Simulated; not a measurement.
# ZrS3: a shear that moves c along a, part 2 of 3

A series on ZrS3: a shear that moves c along a, -2 to +2 %; the cell is held and the atoms relax. Wanted: energy, stress and any gap along the series.

DFT PBEsol, scalar-relativistic, plane waves, PAW. The steps go on from the part before.

## (6) Strain -2.0 %

The input, input.yaml:

```yaml
crystal:
  lattice:
    - [5.0801243381, 0.0, 0.0]
    - [0.0, 3.6016184091, 0.0]
    - [-1.30345405, 0.0, 9.020746527]
  atoms:
    - { symbol: Zr, position: [0.2859865405, 0.75, 0.6524419392] }
    - { symbol: Zr, position: [0.7140134595, 0.25, 0.3475580608] }
    - { symbol: S, position: [0.8773956066, 0.75, 0.1753467869] }
    - { symbol: S, position: [0.1226043934, 0.25, 0.8246532131] }
    - { symbol: S, position: [0.2371853009, 0.25, 0.4454599185] }
    - { symbol: S, position: [0.7628146991, 0.75, 0.5545400815] }
    - { symbol: S, position: [0.531962239, 0.25, 0.8246602061] }
    - { symbol: S, position: [0.468037761, 0.75, 0.1753397939] }
basis:
  ecutwfc: 420
kpoints:
  mp_grid: { grid: [6, 8, 4] }
hamiltonian:
  xc: pbesol
scf:
  occupations: { method: gaussian, width: 0.02 }
output:
  forces: true
  stress: true
  eigenvalues: true
  write_density: true
  write_potential: true
  elf: true
  volumetric_format: npy
relax:
  adjacent_minimum: "off"
  f_tol: 0.008
  max_steps: 40
```

Run with:

```
$ dft run input.yaml --threads 2 --pin off --max-ram 5120MiB --backend cpu --events-out ev --progress --plain --runs-dir out
```

Output:

```text
Warning: output.stress: scf.convergence.dr2_threshold = 6.4e-8 eV (the default of a walk held to its f_tol) is looser than the 8e-10 eV advised for a printed stress (1e-10 eV for each atom of the cell: 8). What an SCF threshold leaves in a stress goes as its square root, and in the free energy as the threshold itself, and one threshold admits the most on a small cell: of the crystals measured, under no hybrid functional and no lock of the moments, on runs that ended without the residual-converged pass, on stresses that held no estimate of that error, the worst erred by over 100 MPa in a component at 1e-7 eV an atom and by under 5 at 1e-10. Every solve of this run answers to scf.convergence.dr2_threshold, and the tensor of one is reported: a single SCF on the reported geometry and on this run's grids (its basis.xc_grid and basis.ecutrho_ratio typed), with scf.convergence.dr2_threshold at 8e-10 eV or tighter, prints it and tightens no other solve. Else set scf.convergence.dr2_threshold to 8e-10 eV or tighter. The threshold is an SCF's pass mark: one that does not reach it within its budget of iterations ends unconverged, or closes short of it on a stop that the run arms, and scf.convergence.dr2_threshold's page says what that costs each kind of run
Warning: RAYON_NUM_THREADS=2 ignored (pool sized by the plan → 2); use --threads N
Engine: dft, aarch64-unknown-linux-gnu
Pseudopotentials: kind: paw
Pseudopotential: Zr, paw, valence charge 12, recommended cutoff 420 eV (normal), Zr.paw
Pseudopotential: S, paw, valence charge 6, recommended cutoff 420 eV (normal), S.paw
Functional definition: PBEsol
  exchange = pbesol_x
  correlation = pbesol_c
Crystal: 8 atoms, lattice volume = 165.050 Å³
Basis set: ecut = 420 eV, 3227 PW (Γ), exchange–correlation on 72×50×128 points (8 copies of the dense FFT grid, shifted against one another)
Bands: 38, of which v1, the nominal top of the filled ones, is band 30 counted from 1 (29 counted from 0)
Symmetry: 4 space group operations
Space group: P21/m (ITA 11), of the structure as read, at distance tolerance 5.5e-5 Å
k-points: 70 of 192
Non-local potential: Zr, projectors of the file, l = 0: 3, l = 1: 2, l = 2: 2, l = 3: 2
Non-local potential: S, projectors of the file, l = 0: 2, l = 1: 2, l = 2: 2
PAW form: soft (Blöchl's): semilocal exchange-correlation on the pseudo side does not see the compensation charge
PAW frozen core: Zr, regenerated for the run's functional, and the local potential with it (the file was generated under x = pbe(κ = 0.804, μ = 0.2195149727645171), c = pbe(β = 0.06672455060314922))
PAW frozen core: S, regenerated for the run's functional, and the local potential with it (the file was generated under x = pbe(κ = 0.804, μ = 0.2195149727645171), c = pbe(β = 0.06672455060314922))
PAW one-centre angular grid: Zr, 590 points (default); XC on 64 Gauss nodes
PAW one-centre angular grid: S, 110 points (default); XC on 64 Gauss nodes
Initial density: superposition of atomic densities (neutral atoms: chi_scale 0, normalization atom), corrected by the library's trained network
Initial wavefunctions: pseudopotential atomic-orbital guess
Functional: x = pbesol(κ = 0.804, μ = 0.12345679012345678), c = pbesol(β = 0.046)
SCF iter   1: F=—  HF=-13577.010491 eV  |F-HF|=—  |Δ(HF+E_count)|=         —  Δρ=7.13e-3  dr2=2.25e-1  ethr=1.77e-3  ⟨swp⟩=6.2  Hψ=11648  notcnv=0  defer=1
preconditioner: auto → Resta (q_TF=auto, 2.305 Å⁻¹)  ε∞=6.2  [insulator: Δε(μ)=0.867 eV  Ē_g=8.448 eV  σ=0.020 eV  W_gap=1.00  n_scr=36 (ndim 8)  ℏωp=19.2 eV  f_vac=0.015  D(μ)=0.00/eV (n_scr^D=0)  ε∞_Penn≈6.2]
SCF iter   2: F=—  HF=-13576.979916 eV  |F-HF|=—  |Δ(HF+E_count)|=   3.06e-2  Δρ=2.60e-3  dr2=1.09e-2  ethr=3.76e-4  ⟨swp⟩=2.3  Hψ=3615  notcnv=0  defer=184
SCF iter   3: F=—  HF=-13576.980048 eV  |F-HF|=—  |Δ(HF+E_count)|=   1.32e-4  Δρ=1.33e-3  dr2=2.90e-3  ethr=1.81e-5  ⟨swp⟩=2.4  Hψ=3965  notcnv=0  defer=184
SCF iter   4: F=—  HF=-13576.980218 eV  |F-HF|=—  |Δ(HF+E_count)|=   1.70e-4  Δρ=1.93e-4  dr2=8.87e-5  ethr=4.83e-6  ⟨swp⟩=2.0  Hψ=3981  notcnv=0  defer=184
SCF iter   5: F=—  HF=-13576.980178 eV  |F-HF|=—  |Δ(HF+E_count)|=   4.02e-5  Δρ=7.05e-5  dr2=9.11e-6  ethr=1.48e-7  ⟨swp⟩=2.3  Hψ=3770  notcnv=0  defer=184
SCF iter   6: F=-13576.980180 eV  HF=-13576.980180 eV  |F-HF|=6.00e-8  |Δ(HF+E_count)|=   2.12e-6  Δρ=1.65e-5  dr2=6.44e-7  ethr=2.67e-9  ⟨swp⟩=14.8  Hψ=22295  notcnv=0
SCF 1 converged in 6 iterations: F = -13576.980180 eV  dr2 = 6.44e-7
relax step   1: F+E_penalty+E_count = -13576.98017978 eV  Δ(F+E_penalty+E_count) = +0.000e0 eV  max|allowed force component| = 5.529e-2 eV/Å  Δτ_max = 0.0000 Å  (6 SCF iters, dr2 threshold 1.60e-6 eV, accepted)
Initial density: handed on by an earlier stage of this run
Initial wavefunctions: those handed on with the density
iter 1 solved again at ethr=3.23e-5 eV; its pass at ethr=3.10e-3 eV (dr2=1.94e-2 eV) is discarded
SCF iter   1: F=—  HF=-13576.985937 eV  |F-HF|=—  |Δ(HF+E_count)|=         —  Δρ=4.23e-3  dr2=1.93e-2  ethr=3.23e-5  ⟨swp⟩=2.1  Hψ=9392  notcnv=0  defer=182
preconditioner: auto → Resta (q_TF=auto, 2.305 Å⁻¹)  ε∞=6.1  [insulator: Δε(μ)=0.922 eV  Ē_g=8.517 eV  σ=0.020 eV  W_gap=1.00  n_scr=36 (ndim 8)  ℏωp=19.2 eV  f_vac=0.014  D(μ)=0.00/eV (n_scr^D=0)  ε∞_Penn≈6.1]
SCF iter   2: F=—  HF=-13576.982029 eV  |F-HF|=—  |Δ(HF+E_count)|=   3.91e-3  Δρ=2.09e-3  dr2=3.80e-3  ethr=3.21e-5  ⟨swp⟩=2.6  Hψ=3796  notcnv=0  defer=182
SCF iter   3: F=—  HF=-13576.981236 eV  |F-HF|=—  |Δ(HF+E_count)|=   7.93e-4  Δρ=3.22e-4  dr2=1.11e-4  ethr=6.33e-6  ⟨swp⟩=2.3  Hψ=3757  notcnv=0  defer=182
SCF iter   4: F=—  HF=-13576.981154 eV  |F-HF|=—  |Δ(HF+E_count)|=   8.12e-5  Δρ=6.77e-5  dr2=7.33e-6  ethr=1.84e-7  ⟨swp⟩=2.2  Hψ=3786  notcnv=0  defer=182
SCF iter   5: F=—  HF=-13576.981155 eV  |F-HF|=—  |Δ(HF+E_count)|=   7.19e-7  Δρ=1.65e-5  dr2=5.76e-7  ethr=1.22e-8  ⟨swp⟩=2.0  Hψ=3572  notcnv=0  defer=182
SCF iter   6: F=—  HF=-13576.981155 eV  |F-HF|=—  |Δ(HF+E_count)|=   2.61e-7  Δρ=6.67e-6  dr2=1.92e-7  ethr=3.18e-10  ⟨swp⟩=15.1  Hψ=20054  notcnv=0
SCF iter   7: F=-13576.981155 eV  HF=-13576.981155 eV  |F-HF|=5.24e-10  |Δ(HF+E_count)|=   9.58e-9  Δρ=2.07e-6  dr2=1.19e-8  ethr=3.18e-10  ⟨swp⟩=8.1  Hψ=16082  notcnv=0
SCF 2 converged in 7 iterations: F = -13576.981155 eV  dr2 = 1.19e-8
relax step   2: F+E_penalty+E_count = -13576.98115531 eV  Δ(F+E_penalty+E_count) = -9.755e-4 eV  max|allowed force component| = 5.716e-2 eV/Å  Δτ_max = 0.0465 Å  (7 SCF iters, dr2 threshold 1.91e-7 eV, accepted)
SCF iter   1: F=—  HF=-13576.983593 eV  |F-HF|=—  |Δ(HF+E_count)|=         —  Δρ=1.84e-3  dr2=3.35e-3  ethr=6.27e-5  ⟨swp⟩=3.0  Hψ=6070  notcnv=0  defer=182
preconditioner: auto → Resta (q_TF=auto, 2.305 Å⁻¹)  ε∞=6.1  [insulator: Δε(μ)=0.924 eV  Ē_g=8.515 eV  σ=0.020 eV  W_gap=1.00  n_scr=36 (ndim 8)  ℏωp=19.2 eV  f_vac=0.014  D(μ)=0.00/eV (n_scr^D=0)  ε∞_Penn≈6.1]
SCF iter   2: F=—  HF=-13576.982924 eV  |F-HF|=—  |Δ(HF+E_count)|=   6.69e-4  Δρ=9.14e-4  dr2=6.70e-4  ethr=5.58e-6  ⟨swp⟩=1.3  Hψ=3575  notcnv=0  defer=182
SCF iter   3: F=—  HF=-13576.982781 eV  |F-HF|=—  |Δ(HF+E_count)|=   1.43e-4  Δρ=1.33e-4  dr2=1.83e-5  ethr=1.12e-6  ⟨swp⟩=2.5  Hψ=3725  notcnv=0  defer=182
SCF iter   4: F=—  HF=-13576.982682 eV  |F-HF|=—  |Δ(HF+E_count)|=   9.93e-5  Δρ=2.54e-5  dr2=1.04e-6  ethr=3.05e-8  ⟨swp⟩=2.3  Hψ=3926  notcnv=0  defer=182
SCF iter   5: F=-13576.982682 eV  HF=-13576.982682 eV  |F-HF|=8.94e-8  |Δ(HF+E_count)|=   1.69e-7  Δρ=7.46e-6  dr2=1.82e-7  ethr=3.40e-10  ⟨swp⟩=14.3  Hψ=20261  notcnv=0
SCF 3 converged in 5 iterations: F = -13576.982682 eV  dr2 = 1.82e-7
relax step   3: F+E_penalty+E_count = -13576.98268190 eV  Δ(F+E_penalty+E_count) = -1.527e-3 eV  max|allowed force component| = 5.793e-3 eV/Å  Δτ_max = 0.0203 Å  (5 SCF iters, dr2 threshold 2.04e-7 eV, accepted)
iter 1 solved again at ethr=3.04e-10 eV; its pass at ethr=3.10e-3 eV (dr2=1.82e-7 eV) is discarded
SCF iter   1: F=—  HF=-13576.982783 eV  |F-HF|=—  |Δ(HF+E_count)|=         —  Δρ=7.55e-6  dr2=1.82e-7  ethr=3.04e-10  ⟨swp⟩=1.0  Hψ=7000  notcnv=0
SCF iter   2: F=—  HF=-13576.982682 eV  |F-HF|=—  |Δ(HF+E_count)|=   1.01e-4  Δρ=3.60e-6  dr2=2.65e-8  ethr=1.07e-10  ⟨swp⟩=6.0  Hψ=16468  notcnv=0
SCF iter   3: F=-13576.982682 eV  HF=-13576.982682 eV  |F-HF|=5.37e-9  |Δ(HF+E_count)|=   1.17e-8  Δρ=2.03e-6  dr2=8.98e-9  ethr=4.41e-11  ⟨swp⟩=6.0  Hψ=14376  notcnv=0
SCF 4 converged in 3 iterations: F = -13576.982682 eV  dr2 = 8.98e-9
relax step   4: F+E_penalty+E_count = -13576.98268200 eV  Δ(F+E_penalty+E_count) = -9.994e-8 eV  max|allowed force component| = 5.837e-3 eV/Å  Δτ_max = 0.0000 Å  (3 SCF iters, accepted)
SCF converged after 3 iterations
Free energy (F): -13576.982682 eV
Harris-Foulkes:  -13576.982682 eV  (|F-HF|=5.37e-9)
Internal energy: -13576.982682 eV  (E = F + TS)
E sigma→0 (E₀):  -13576.982682 eV
Fermi energy:    7.996789 eV
--- Per-component energies (eV) ---
  E_band       = -295.293921
  E_kinetic    = 1310.232637
  E_local      = -3061.368561  (includes V_loc(G=0)·N_el)
  E_nonlocal   = 332.278980
  E_hartree    = 1112.028780
  E_xc         = -900.821932
  E_vxc        = -909.007801  (∫ρ·V_xc dr)
  E_paw        = -9304.020063  (= ΣΔE_a)
  E_vpaw       = -191.487446  (= ΣTr[D̂ρ^β])
  E_aug_tail   = 0.000056  (compensation charges beyond the density's cutoff)
  E_ewald      = -3066.015715
  E_core_change = 0.703137  (= ΣΔE_core)
  E_smearing   = -0.000000  (= −TS)
  E_closure    = -0.000000  (closes the sum)
  Σ components = -13576.982682   (vs F -13576.982682, Δ=0.00e0)
--- Forces (eV/Å), atoms counted from 1 ---
  atom   1  Zr     0.00583728    -0.00000000     0.00094068
  atom   2  Zr    -0.00583728     0.00000000    -0.00094068
  atom   3  S      0.00300926     0.00000000     0.00274059
  atom   4  S     -0.00300926    -0.00000000    -0.00274059
  atom   5  S     -0.00504579    -0.00000000     0.00170650
  atom   6  S      0.00504579     0.00000000    -0.00170650
  atom   7  S     -0.00131066     0.00000000     0.00423225
  atom   8  S      0.00131066    -0.00000000    -0.00423225
  max |Σ_I F_I| component: 8.67e-19 eV/Å
--- Stress (GPa, compression-positive) ---
        0.004782      -0.000000       0.106236
       -0.000000       0.013421       0.000000
        0.106237       0.000000       0.026703
  P = ⅓ Tr σ = 0.0150 GPa (0.150 kbar)
--- Band table (eV; the first three rows and the last of 70) ---
  k-point 0: bands = ["-40.9172", "-40.9133", "-19.1536", "-19.1020", "-18.9841", "-18.9714", "-18.9207", "-18.8867", "-7.5046", "-7.2181", "-4.9665", "-3.8232", "-2.5051", "-2.4959", "1.5934", "1.9391", "2.8498", "3.0738", "3.1022", "3.9840", "4.1537", "5.0484", "5.5192", "6.5151", "6.9360", "6.9956", "7.0947", "7.1238", "7.3909", "7.4397", "8.5732", "9.0029", "10.9713", "10.9811", "11.3912", "11.6533", "11.6878", "11.7042"]
  k-point 1: bands = ["-40.9172", "-40.9133", "-19.1535", "-19.1021", "-18.9841", "-18.9714", "-18.9207", "-18.8867", "-7.4691", "-7.2616", "-4.9536", "-3.8232", "-2.5038", "-2.4973", "1.6475", "1.9359", "2.3904", "3.0791", "3.6024", "3.9988", "4.1302", "5.1120", "5.5451", "6.3280", "6.8873", "6.9945", "7.1141", "7.1245", "7.3891", "7.4106", "8.5019", "9.0861", "10.9675", "10.9800", "11.3288", "11.6046", "11.6650", "11.7021"]
  k-point 2: bands = ["-40.9172", "-40.9133", "-19.1534", "-19.1022", "-18.9841", "-18.9714", "-18.9207", "-18.8867", "-7.4030", "-7.3358", "-4.9409", "-3.8232", "-2.5011", "-2.5000", "1.7488", "1.9152", "2.1229", "3.0788", "3.8923", "4.0211", "4.0993", "5.2368", "5.5713", "6.0494", "6.9149", "6.9941", "7.0728", "7.1240", "7.3817", "7.3958", "8.4586", "9.1418", "10.9595", "10.9785", "11.2939", "11.5423", "11.6568", "11.7036"]
  k-point 69: bands = ["-40.9017", "-40.9017", "-19.2365", "-19.2365", "-19.0681", "-19.0681", "-18.8857", "-18.8857", "-6.8365", "-6.8365", "-3.9845", "-3.9845", "-3.2080", "-3.2080", "2.3716", "2.3716", "3.6728", "3.6728", "4.1343", "4.1343", "4.4129", "4.4129", "4.6635", "4.6635", "5.4743", "5.4743", "5.9482", "5.9482", "6.4384", "6.4384", "9.1279", "9.1279", "10.7777", "10.7777", "11.0606", "11.0606", "11.7092", "11.7092"]
--- Relaxed structure (4 steps of the walk, 4 accepted, 0 SCFs on fresh bases) ---
  F+E_penalty+E_count = -13576.98268200 eV   max|allowed force component| = 5.837e-3 eV/Å
  atoms:
    - { symbol: Zr, position: [0.28844183353013775, 0.7500000000000001, 0.6524061199653697] }
    - { symbol: Zr, position: [0.7115581664698621, 0.25000000000000006, 0.3475938800346306] }
    - { symbol: S, position: [0.8723172040858767, 0.7500000000000001, 0.17558133941864604] }
    - { symbol: S, position: [0.12768279591412346, 0.25000000000000006, 0.8244186605813542] }
    - { symbol: S, position: [0.23635980561422804, 0.25000000000000006, 0.4454434646997877] }
    - { symbol: S, position: [0.763640194385772, 0.7500000000000001, 0.5545565353002125] }
    - { symbol: S, position: [0.5371597148165002, 0.25000000000000006, 0.824789335527514] }
    - { symbol: S, position: [0.46284028518349973, 0.7500000000000001, 0.17521066447248626] }
```

Run time: 52 s. Hardware: 2 threads of Arm Neoverse V2, shared host; peak memory 0.63 GiB.

The steps of the relaxation:

| step | E - E(step 1) (eV/cell) | largest force component (eV/Å) |
| --- | --- | --- |
| 1 | 0.0000 | 0.0553 |
| 2 | -0.0010 | 0.0572 |
| 3 | -0.0025 | 0.0058 |
| 4 | -0.0025 | 0.0058 |

Step 1 is the start.

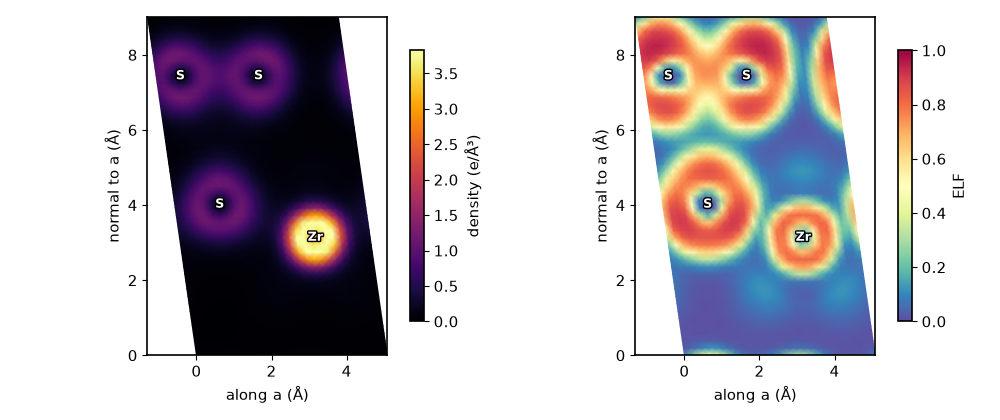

Density (left) and ELF (right) in a lattice plane of the grid's cell (edges 5.08 and 9.11 Å, at 0.250 of the third edge), which holds Zr and S. Only atoms in the plane are labelled. Both are smooth fields of the valence electrons: close to the nuclei they are not physical.

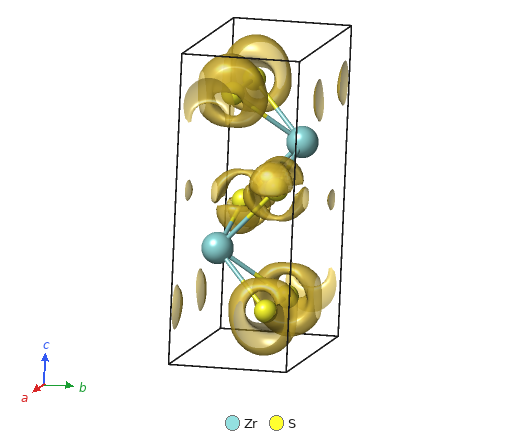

Surface of ELF = 0.85, drawn in one cell.

Outside the cores ELF peaks at 0.95 beside S, off the lines to its neighbours, 0.9 Å from S; 0.91 in the shell around S, 0.8 Å from S; 0.90 on the S–Zr line, 0.9 Å from S.

[end of part 2 of 3]
